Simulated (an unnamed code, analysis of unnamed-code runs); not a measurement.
# Charge state −1 of Mn_B in BP (F-43m)

One charge state (−1) of a substitutional impurity in BP (F-43m), run in a cell of 64 host atoms with 1 B taken out and 1 Mn put in.

Calculated with the unnamed code; plane-wave PAW DFT, PBE+U (2 eV); relaxation and single points of a defect supercell at fixed charge in a uniform background.

## (1) The structure

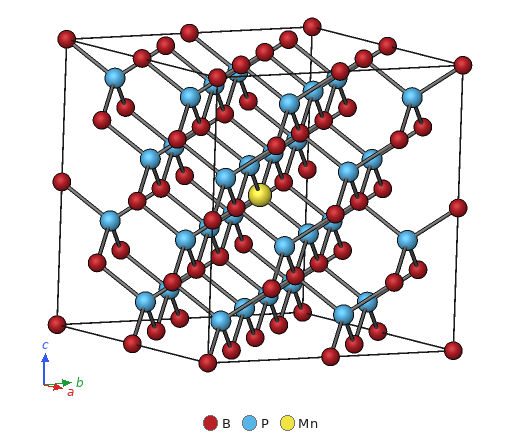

The starting structure, seen slightly off an axis (boron red, phosphorus blue, manganese yellow). Bonds to atoms that aren't drawn are left out. Some periodic images of atoms are drawn too.

The cell holds 64 atoms: 31 B, 32 P and 1 Mn. Cell: a = 9.097 Å, b = 9.097 Å, c = 9.097 Å, α = 90.0°, β = 90.0°, γ = 90.0°. It derives from BP (space group F-43m). Nearest the centre at fractional (0.500, 0.500, 0.500): Mn57 at 0.00 Å, P31 at 1.97 Å, P53 at 1.97 Å, P8 at 1.97 Å, P46 at 1.97 Å, B28 at 3.22 Å, B19 at 3.22 Å, B12 at 3.22 Å. The cell carries charge −1.

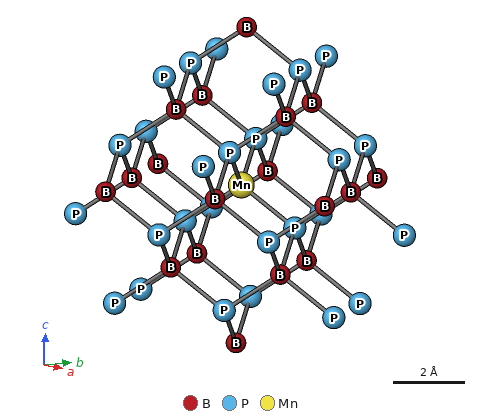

The atoms within 5 Å of the centre.

Screening for the image-charge correction: ε∞ = 9.16, ε0 = 9.26, computed on the host (DFPT, PBE).

The cell's shortest repeat is 9.1 Å.

The run is spin-polarised, with the moment locked to 5 μB.

## (2) Relaxing the atoms, PBE+U (2 eV)

Random displacements of about 0.05 Å break the site symmetry at the start, so that the relaxation can reach a distorted minimum if there is one. Forces are taken at the zone centre alone. The cell holds 1 electron more than the neutral one, with a uniform background that keeps it neutral on the whole. The moment is locked at 5 μB to get this spin state; other moments, where tried, are runs of their own.

The input, qm1_M5.relax_smeared/input.yaml:

```yaml
crystal:
  lattice:
    - [9.09680938, 0.0, 0.0]
    - [0.0, 0.0, -9.09680938]
    - [0.0, 9.09680938, 0.0]
  atoms:
    - { symbol: B, position: [0.0, 0.0, 0.0] }
    - { symbol: B, position: [0.0, 0.25, 0.25] }
    - { symbol: B, position: [0.25, 0.0, 0.25] }
    - { symbol: B, position: [0.25, 0.25, 0.0] }
    - { symbol: P, position: [0.125, 0.125, 0.375] }
    - { symbol: P, position: [0.125, 0.375, 0.125] }
    - { symbol: P, position: [0.375, 0.125, 0.125] }
    - { symbol: P, position: [0.375, 0.375, 0.375] }
    - { symbol: B, position: [0.0, 0.0, 0.5] }
    - { symbol: B, position: [0.0, 0.25, 0.75] }
    - { symbol: B, position: [0.25, 0.0, 0.75] }
    - { symbol: B, position: [0.25, 0.25, 0.5] }
    - { symbol: P, position: [0.125, 0.125, 0.875] }
    - { symbol: P, position: [0.125, 0.375, 0.625] }
    - { symbol: P, position: [0.375, 0.125, 0.625] }
    - { symbol: P, position: [0.375, 0.375, 0.875] }
    - { symbol: B, position: [0.0, 0.5, 0.0] }
    - { symbol: B, position: [0.0, 0.75, 0.25] }
    - { symbol: B, position: [0.25, 0.5, 0.25] }
    - { symbol: B, position: [0.25, 0.75, 0.0] }
    - { symbol: P, position: [0.125, 0.625, 0.375] }
    - { symbol: P, position: [0.125, 0.875, 0.125] }
    - { symbol: P, position: [0.375, 0.625, 0.125] }
    - { symbol: P, position: [0.375, 0.875, 0.375] }
    - { symbol: B, position: [0.0, 0.5, 0.5] }
    - { symbol: B, position: [0.0, 0.75, 0.75] }
    - { symbol: B, position: [0.25, 0.5, 0.75] }
    - { symbol: B, position: [0.25, 0.75, 0.5] }
    - { symbol: P, position: [0.125, 0.625, 0.875] }
    - { symbol: P, position: [0.125, 0.875, 0.625] }
    - { symbol: P, position: [0.375, 0.625, 0.625] }
    - { symbol: P, position: [0.375, 0.875, 0.875] }
    - { symbol: B, position: [0.5, 0.0, 0.0] }
    - { symbol: B, position: [0.5, 0.25, 0.25] }
    - { symbol: B, position: [0.75, 0.0, 0.25] }
    - { symbol: B, position: [0.75, 0.25, 0.0] }
    - { symbol: P, position: [0.625, 0.125, 0.375] }
    - { symbol: P, position: [0.625, 0.375, 0.125] }
    - { symbol: P, position: [0.875, 0.125, 0.125] }
    - { symbol: P, position: [0.875, 0.375, 0.375] }
    - { symbol: B, position: [0.5, 0.0, 0.5] }
    - { symbol: B, position: [0.5, 0.25, 0.75] }
    - { symbol: B, position: [0.75, 0.0, 0.75] }
    - { symbol: B, position: [0.75, 0.25, 0.5] }
    - { symbol: P, position: [0.625, 0.125, 0.875] }
    - { symbol: P, position: [0.625, 0.375, 0.625] }
    - { symbol: P, position: [0.875, 0.125, 0.625] }
    - { symbol: P, position: [0.875, 0.375, 0.875] }
    - { symbol: B, position: [0.5, 0.5, 0.0] }
    - { symbol: B, position: [0.5, 0.75, 0.25] }
    - { symbol: B, position: [0.75, 0.5, 0.25] }
    - { symbol: B, position: [0.75, 0.75, 0.0] }
    - { symbol: P, position: [0.625, 0.625, 0.375] }
    - { symbol: P, position: [0.625, 0.875, 0.125] }
    - { symbol: P, position: [0.875, 0.625, 0.125] }
    - { symbol: P, position: [0.875, 0.875, 0.375] }
    - { symbol: Mn, position: [0.5, 0.5, 0.5], spin: 5.0 }
    - { symbol: B, position: [0.5, 0.75, 0.75] }
    - { symbol: B, position: [0.75, 0.5, 0.75] }
    - { symbol: B, position: [0.75, 0.75, 0.5] }
    - { symbol: P, position: [0.625, 0.625, 0.875] }
    - { symbol: P, position: [0.625, 0.875, 0.625] }
    - { symbol: P, position: [0.875, 0.625, 0.625] }
    - { symbol: P, position: [0.875, 0.875, 0.875] }
  host:
    repeats: [2, 2, 2]
    atoms:
      - { symbol: B, position: [0.0, 0.0, 0.0] }
      - { symbol: B, position: [0.0, 0.5, 0.5] }
      # ... 6 more atoms of the perfect host
total_charge: -1
basis:
  ecutwfc: 420
  xc_grid: 2
hamiltonian:
  xc: pbe
  hubbard: { sites: [{ species: Mn, l: d, u_eff: 2.0 }] }
kpoints:
  mp_grid: { grid: [1, 1, 1] }
magnetization:
  spin_polarized: true
  initial_magnetization: 5
  spin_locking: { lock_magnetization: hard }
scf:
  occupations: { method: fermi_dirac, width: 0.01 }
  max_iter: 100
output:
  forces: true
  charged_corrections:
    epsilon: 9.16
    static_epsilon: 9.26
    defect_position: [0.5, 0.5, 0.5]
relax:
  f_tol: 0.01
  max_steps: 80
  random_displacement: { amplitude: 0.05, seed: 6221 }
checkpoint:
  write: "../qm1_M5.relax_smeared.run"
  compress: false
  write_wavefunctions: true
  write_every: 100000
```

Launch:

```bash
dft run input.yaml --threads 4 --pin off --max-ram 7536MiB --backend cpu --events-out ev --progress --plain --runs-dir out
```

Numbers of over 12 decimals in the logs are rounded to 6 here.

Output:

```text
[... repeated set-up lines and file paths are left out, and long positions are rounded to six places ...]
B: projections on atomic orbitals take those of the free atom [He] 2s2 2p1, of charge +0.00 (hamiltonian.pseudopotentials.projection_atoms); the dataset's partial waves leave at most 3.0e-9 of an orbital's norm unspanned inside its sphere
P: projections on atomic orbitals take those of the free atom [Ne] 3s2 3p3, of charge +0.00 (hamiltonian.pseudopotentials.projection_atoms); the dataset's partial waves leave at most 1.0e-7 of an orbital's norm unspanned inside its sphere
Mn: projections on atomic orbitals take those of the free atom [Ne] 3s2 3p6 3d5 4s2, of charge +0.00 (hamiltonian.pseudopotentials.projection_atoms); the dataset's partial waves leave at most 9.0e-7 of an orbital's norm unspanned inside its sphere
Engine: dft, aarch64-unknown-linux-gnu
Pseudopotentials: kind: paw
Pseudopotential: B, paw, valence charge 3, recommended cutoff 420 eV (normal), B.paw
Pseudopotential: P, paw, valence charge 5, recommended cutoff 420 eV (normal), P.paw
Pseudopotential: Mn, paw, valence charge 15, recommended cutoff 420 eV (normal), Mn.paw
Functional definition: PBE
  parameter kappa = 0.804
  parameter beta = 0.066725
  exchange = pbe_x(kappa = kappa, mu = beta*pi^2/3)
  correlation = pbe_c(beta = beta)
Crystal: 64 atoms, lattice volume = 752.779 Å³
Basis set: ecut = 420 eV, 14771 PW (Γ), exchange–correlation on 128×128×128 points (8 copies of the dense FFT grid, shifted against one another)
Bands: 201, of which v1, the nominal top of the filled ones, is band 135 counted from 1 (134 counted from 0)
Symmetry: 1 space group operations
k-points: 1
Non-local potential: B, projectors of the file, l = 0: 2, l = 1: 2, l = 2: 1
Non-local potential: P, projectors of the file, l = 0: 2, l = 1: 2, l = 2: 2
Non-local potential: Mn, projectors of the file, l = 0: 3, l = 1: 2, l = 2: 3, l = 3: 1
PAW form: soft (Blöchl's): semilocal exchange-correlation on the pseudo side does not see the compensation charge
PAW one-centre angular grid: B, 110 points (default); XC on 64 Gauss nodes
PAW one-centre angular grid: P, 110 points (default); XC on 64 Gauss nodes
PAW one-centre angular grid: Mn, 590 points (default); XC on 64 Gauss nodes
Initial density: superposition of atomic densities (chi_scale 0.1, normalization cell, long waves kept (reshape's long-wave potential 0.22 eV rms))
Starting moments: Σ|m| = 5 μB on 1 of 64 sites
Initial wavefunctions: pseudopotential atomic-orbital guess
Functional: x = pbe(κ = 0.804, μ = 0.219515), c = pbe(β = 0.066725)
SCF iter   1: F=—  HF=-32945.734149 eV  |F-HF|=—  |Δ(HF+E_count)|=         —  Δρ=9.38e-2 (↑4.59e-2 ↓9.38e-2)  dr2=1.79e2  dr2_m=1.16e1  M=5.000 μB ∫|m|=5.012 μB  β_m=0.30  ethr=3.10e-3  ⟨swp⟩=8.0  Hψ=1968  notcnv=0  defer=46
preconditioner: auto → Resta (q_TF=auto, 2.298 Å⁻¹)  ε∞=5.1  [insulator: Δε(μ)=0.047 eV  Ē_g=10.736 eV  σ=0.010 eV  W_gap=0.83  n_scr=170 (ndim 8)  ℏωp=21.9 eV  f_vac=0.000  D(μ)=16.44/eV (n_scr^D=92)  ε∞_Penn≈5.1]
spin=Collinear: Resta preconditioning applied to the charge; magnetization (m = ρ↑ − ρ↓) channel mixes plain (no charge-response kernel on spin).
SCF iter   2: F=—  HF=-32928.697772 eV  |F-HF|=—  |Δ(HF+E_count)|=    1.70e1  Δρ=6.20e-2 (↑6.20e-2 ↓3.47e-2)  dr2=5.97e1  dr2_m=2.82e0  M=5.000 μB ∫|m|=5.104 μB  β_m=0.30  ethr=3.10e-3  ⟨swp⟩=4.5  Hψ=829  notcnv=0  defer=112
SCF iter   3: F=—  HF=-32920.572138 eV  |F-HF|=—  |Δ(HF+E_count)|=    8.13e0  Δρ=2.71e-2 (↑2.26e-2 ↓2.71e-2)  dr2=2.01e1  dr2_m=5.11e-1  M=5.000 μB ∫|m|=5.075 μB  β_m=0.37  ethr=3.10e-3  ⟨swp⟩=4.0  Hψ=768  notcnv=0  defer=113
SCF iter   4: F=—  HF=-32916.802815 eV  |F-HF|=—  |Δ(HF+E_count)|=    3.77e0  Δρ=1.45e-2 (↑1.11e-2 ↓1.45e-2)  dr2=4.96e0  dr2_m=2.23e-1  M=5.000 μB ∫|m|=5.137 μB  β_m=0.47  ethr=3.10e-3  ⟨swp⟩=4.0  Hψ=655  notcnv=0  defer=119
SCF iter   5: F=—  HF=-32915.874509 eV  |F-HF|=—  |Δ(HF+E_count)|=   9.28e-1  Δρ=5.15e-3 (↑4.41e-3 ↓5.15e-3)  dr2=2.99e-1  dr2_m=1.04e-1  M=5.000 μB ∫|m|=5.215 μB  β_m=0.73  ethr=1.84e-3  ⟨swp⟩=2.5  Hψ=444  notcnv=0  defer=119
SCF iter   6: F=—  HF=-32915.933071 eV  |F-HF|=—  |Δ(HF+E_count)|=   5.86e-2  Δρ=2.29e-3 (↑1.11e-3 ↓2.29e-3)  dr2=2.66e-2  dr2_m=1.74e-2  M=5.000 μB ∫|m|=5.238 μB  β_m=0.83  ethr=1.11e-4  ⟨swp⟩=4.5  Hψ=674  notcnv=0  defer=113
SCF iter   7: F=—  HF=-32915.945497 eV  |F-HF|=—  |Δ(HF+E_count)|=   1.24e-2  Δρ=9.92e-4 (↑6.59e-4 ↓9.92e-4)  dr2=1.87e-3  dr2_m=4.49e-3  M=5.000 μB ∫|m|=5.241 μB  β_m=0.92  ethr=9.88e-6  ⟨swp⟩=3.0  Hψ=527  notcnv=0  defer=113
SCF iter   8: F=—  HF=-32915.947837 eV  |F-HF|=—  |Δ(HF+E_count)|=   2.34e-3  Δρ=4.41e-4 (↑1.52e-4 ↓4.41e-4)  dr2=9.97e-4  dr2_m=5.85e-4  M=5.000 μB ∫|m|=5.239 μB  β_m=0.96  ethr=6.96e-7  ⟨swp⟩=2.0  Hψ=638  notcnv=0  defer=113
SCF iter   9: F=—  HF=-32915.948041 eV  |F-HF|=—  |Δ(HF+E_count)|=   2.04e-4  Δρ=1.37e-4 (↑1.04e-4 ↓1.37e-4)  dr2=3.73e-5  dr2_m=9.33e-5  M=5.000 μB ∫|m|=5.238 μB  β_m=0.98  ethr=3.71e-7  ⟨swp⟩=2.0  Hψ=471  notcnv=0  defer=113
SCF iter  10: F=—  HF=-32915.948103 eV  |F-HF|=—  |Δ(HF+E_count)|=   6.21e-5  Δρ=3.36e-5 (↑3.36e-5 ↓2.02e-5)  dr2=2.50e-5  dr2_m=5.59e-7  M=5.000 μB ∫|m|=5.237 μB  β_m=0.93  ethr=1.39e-8  ⟨swp⟩=2.5  Hψ=615  notcnv=0  defer=113
SCF iter  11: F=—  HF=-32915.948102 eV  |F-HF|=—  |Δ(HF+E_count)|=   6.15e-7  Δρ=1.93e-5 (↑1.52e-5 ↓1.93e-5)  dr2=1.16e-5  dr2_m=4.97e-8  M=5.000 μB ∫|m|=5.237 μB  β_m=0.72  ethr=9.31e-9  ⟨swp⟩=2.5  Hψ=563  notcnv=0  defer=113
SCF iter  12: F=-32915.948101 eV  HF=-32915.948101 eV  |F-HF|=6.58e-7  |Δ(HF+E_count)|=   7.28e-7  Δρ=5.18e-6 (↑3.66e-6 ↓5.18e-6)  dr2=7.95e-7  dr2_m=7.85e-9  M=5.000 μB ∫|m|=5.237 μB  ethr=9.29e-10  ⟨swp⟩=2.0  Hψ=1053  notcnv=0
SCF 1 converged in 12 iterations: F = -32915.948101 eV  dr2 = 7.95e-7
  greatest PAW one-centre occupation: 1.003 electrons in one spin orbital (limit 2), on the Mn atom at site 56 (counted from 0), in its partial waves of l = 1
relax step   1: F+E_penalty+E_count = -32915.94810063 eV  Δ(F+E_penalty+E_count) = +0.000e0 eV  max|allowed force component| = 4.604e0 eV/Å  Δτ_max = 0.0000 Å  (12 SCF iters, dr2 threshold 2.50e-6 eV, accepted)
[... the SCF cycles and remarks between the steps are left out from here to the last step ...]
relax step   2: F+E_penalty+E_count = -32919.62587796 eV  Δ(F+E_penalty+E_count) = -3.678e0 eV  max|allowed force component| = 1.526e0 eV/Å  Δτ_max = 0.1956 Å  (8 SCF iters, dr2 threshold 1.00e-4 eV, accepted)
relax step   3: F+E_penalty+E_count = -32920.29613150 eV  Δ(F+E_penalty+E_count) = -6.703e-1 eV  max|allowed force component| = 1.045e-1 eV/Å  Δτ_max = 0.0970 Å  (6 SCF iters, dr2 threshold 1.00e-4 eV, accepted)
relax step   4: F+E_penalty+E_count = -32920.30349292 eV  Δ(F+E_penalty+E_count) = -7.361e-3 eV  max|allowed force component| = 1.570e-2 eV/Å  Δτ_max = 0.0133 Å  (6 SCF iters, dr2 threshold 6.82e-7 eV, accepted)
SCF iter   1: F=—  HF=-32920.302819 eV  |F-HF|=—  |Δ(HF+E_count)|=         —  Δρ=1.68e-4 (↑1.31e-4 ↓1.68e-4)  dr2=1.26e-4  dr2_m=1.23e-4  M=5.000 μB ∫|m|=5.324 μB  β_m=0.30  ethr=6.91e-7  ⟨swp⟩=4.5  Hψ=945  notcnv=0  defer=113
SCF iter   2: F=—  HF=-32920.303585 eV  |F-HF|=—  |Δ(HF+E_count)|=   7.66e-4  Δρ=1.17e-4 (↑9.60e-5 ↓1.17e-4)  dr2=5.33e-5  dr2_m=6.17e-5  M=5.000 μB ∫|m|=5.324 μB  β_m=0.63  ethr=4.68e-8  ⟨swp⟩=2.0  Hψ=601  notcnv=0  defer=113
SCF iter   3: F=—  HF=-32920.303630 eV  |F-HF|=—  |Δ(HF+E_count)|=   4.42e-5  Δρ=7.17e-5 (↑7.17e-5 ↓6.00e-5)  dr2=1.47e-4  dr2_m=1.56e-6  M=5.000 μB ∫|m|=5.325 μB  β_m=0.44  ethr=1.98e-8  ⟨swp⟩=2.0  Hψ=566  notcnv=0  defer=113
SCF iter   4: F=—  HF=-32920.303614 eV  |F-HF|=—  |Δ(HF+E_count)|=   1.56e-5  Δρ=7.90e-6 (↑7.90e-6 ↓6.35e-6)  dr2=1.13e-6  dr2_m=1.17e-7  M=5.000 μB ∫|m|=5.324 μB  β_m=0.58  ethr=1.98e-8  ⟨swp⟩=2.0  Hψ=560  notcnv=0  defer=113
SCF iter   5: F=-32920.303614 eV  HF=-32920.303614 eV  |F-HF|=2.56e-8  |Δ(HF+E_count)|=   1.24e-7  Δρ=1.92e-6 (↑1.81e-6 ↓1.92e-6)  dr2=4.34e-8  dr2_m=1.16e-8  M=5.000 μB ∫|m|=5.324 μB  ethr=3.72e-11  ⟨swp⟩=3.0  Hψ=1255  notcnv=0
SCF 5 converged in 5 iterations: F = -32920.303614 eV  dr2 = 4.34e-8
relax step   5: F+E_penalty+E_count = -32920.30361411 eV  Δ(F+E_penalty+E_count) = -1.212e-4 eV  max|allowed force component| = 1.053e-3 eV/Å  Δτ_max = 0.0027 Å  (5 SCF iters, accepted)
NSCF: frozen V_eff on 1 k-points
the band table was solved once a step of the walk had ended and its energy, with any forces and stress, was formed, with the checks that follow a solve (1744 applications of the Hamiltonian). They found nothing against the state; [...]
SCF converged after 5 iterations
Magnetization: 5.0000 μB (137.0000 up, 132.0000 down)
Absolute magnetization: 5.3310 μB (∫|ρ↑−ρ↓|, with the PAW one-centre terms)
Spin contamination: 0.1222 ħ² per cell (⟨S²⟩ above its minimum at these occupations)
Per-site moments (μB) at R_I (Å): [(0.00657312, 0.814149), (-0.00162832, 0.811802), (-0.00162576, 0.811797), [... 61 left out ...]
Free energy (F): -32920.303614 eV
Harris-Foulkes:  -32920.303614 eV  (|F-HF|=2.56e-8)
Internal energy: -32920.303614 eV  (E = F + TS)
E sigma→0 (E₀):  -32920.303614 eV
Fermi energy:    10.431911 (↑ 10.517963, ↓ 9.988962) eV
--- Per-component energies (eV) ---
  E_band       = 439.847571
  E_kinetic    = 4203.069028
  E_local      = -5318.065298  (includes V_loc(G=0)·N_el)
  E_nonlocal   = 1677.771382
  E_hartree    = 1927.097205
  E_xc         = -3134.241498
  E_vxc        = -3346.397819  (∫ρ·V_xc dr)
  E_hubbard    = 0.959745  (on-site DFT+U / exact-exchange correction)
  E_vhub       = -3.755519  (the Hubbard potential's part of the band-sum identity)
  E_paw        = -21960.456586  (= ΣΔE_a)
  E_vpaw       = -626.970566  (= ΣTr[D̂ρ^β])
  E_aug_tail   = 0.000001  (compensation charges beyond the density's cutoff)
  E_ewald      = -10316.437593
  E_smearing   = -0.000000  (= −TS)
  E_closure    = 0.000000  (closes the sum)
  E_deformation_potential = -16.400281  (in the stress; not in F)
  Σ components = -32920.303614   (vs F -32920.303614, Δ=0.00e0)
--- Forces (eV/Å), atoms counted from 1 ---
  atom   1  B     -0.00048578     0.00027139     0.00074477
  atom   2  B      0.00036265     0.00020416    -0.00010131
  [... 5 atoms left out ...]
  atom   8  P      0.00032565     0.00031832     0.00003575
  [... 3 atoms left out ...]
  atom  12  B     -0.00021237    -0.00026302    -0.00051156
  [... 6 atoms left out ...]
  atom  19  B      0.00007620    -0.00052217    -0.00009805
  [... 7 atoms left out ...]
  atom  27  B      0.00027534    -0.00078673    -0.00013800
  [... 3 atoms left out ...]
  atom  31  P     -0.00016320     0.00001994     0.00075451
  [... 10 atoms left out ...]
  atom  42  B     -0.00047950     0.00008242    -0.00014583
  [... 1 atom left out ...]
  atom  44  B     -0.00030443     0.00035072     0.00014003
  [... 1 atom left out ...]
  atom  46  P      0.00040943     0.00046398     0.00027430
  [... 6 atoms left out ...]
  atom  53  P     -0.00066404     0.00062625     0.00013381
  [... 3 atoms left out ...]
  atom  57  Mn    -0.00019244     0.00009037     0.00043368
  [... 7 atoms left out ...]
  max |Σ_I F_I| component: 9.62e-5 eV/Å
--- Charged-cell corrections in eV (Makov–Payne, q = -1.000 e, ε = 9.260) ---
  F (periodic)     = -32920.303614  (uncorrected; the corrections below are reported, never added to it)
  E_corr1          = +0.242508  (monopole, q²α_M/2εL)
  F Makov-Payne    = -32920.061106  (F + E_corr1; no measured alignment; for a localised charge, not one spread in a band: unchecked)
  no potential alignment in this run, which stands beside a crystal: run the host's input off dft write-host-input, and read the two finished runs by dft place-levels (neither reads a slab, a wire or a sheet, whose cell leaves a vacuum)
--- Band table (eV) ---
  k-point 0 ↑: bands = ["-70.6561", "-39.4429", "-39.4428", "-39.4424", [... 193 left out ...] "15.9243", "16.0194", "16.0194", "16.0911"]
  k-point 0 ↓: bands = ["-66.9033", "-35.7669", "-35.7668", "-35.7668", [... 193 left out ...] "15.9722", "16.1335", "16.1335", "16.1335"]
Occupation matrices written to <dir>
--- The result so far, ahead of a search for a lower minimum behind the relaxation; the run's own can be another ---
--- Relaxed structure (5 steps of the walk, 5 accepted, 0 SCFs on fresh bases) ---
  F+E_penalty+E_count = -32920.30361411 eV   max|allowed force component| = 1.053e-3 eV/Å
  atoms:
    - { symbol: B, position: [-0.000374, -0.000147, -0.000294] }
    - { symbol: B, position: [-0.000629, 0.249957, 0.249819] }
    [... 5 atoms left out ...]
    - { symbol: P, position: [0.358212, 0.358435, 0.358307] }
    [... 3 atoms left out ...]
    - { symbol: B, position: [0.245373, 0.245588, 0.498776] }
    [... 6 atoms left out ...]
    - { symbol: B, position: [0.245363, 0.498902, 0.245464] }
    [... 7 atoms left out ...]
    - { symbol: B, position: [0.245364, 0.500777, 0.753966] }
    [... 3 atoms left out ...]
    - { symbol: P, position: [0.358202, 0.641260, 0.641133] }
    [... 10 atoms left out ...]
    - { symbol: B, position: [0.500559, 0.245598, 0.753947] }
    [... 1 atom left out ...]
    - { symbol: B, position: [0.753869, 0.245589, 0.500644] }
    [... 1 atom left out ...]
    - { symbol: P, position: [0.641017, 0.358450, 0.641097] }
    [... 6 atoms left out ...]
    - { symbol: P, position: [0.641073, 0.641290, 0.358253] }
    [... 3 atoms left out ...]
    - { symbol: Mn, position: [0.499638, 0.499906, 0.499672] }
    [... 71 atoms left out ...]
```

The job ended after 75 s (4 threads of Arm Neoverse V2, shared host; peak memory 1.3 GiB).

(Continued in part 2 of 2.)

[Logs are printed without paths, hosts, clocks, repeated set-up lines and the standing remarks that a program may print on its own settings, such as how far it seeks lower states.]

[Hosts, paths, dates, database ids (printed as entryN), source tags and the programs' standing remarks are cut or masked in the printed files.]

[A defect's name tells the site on which it was built; relaxed atoms can leave that site.]

[For some hosts the program warned that the k-mesh of the response run may be too coarse for force constants and the static dielectric constant; such warnings are not shown here.]
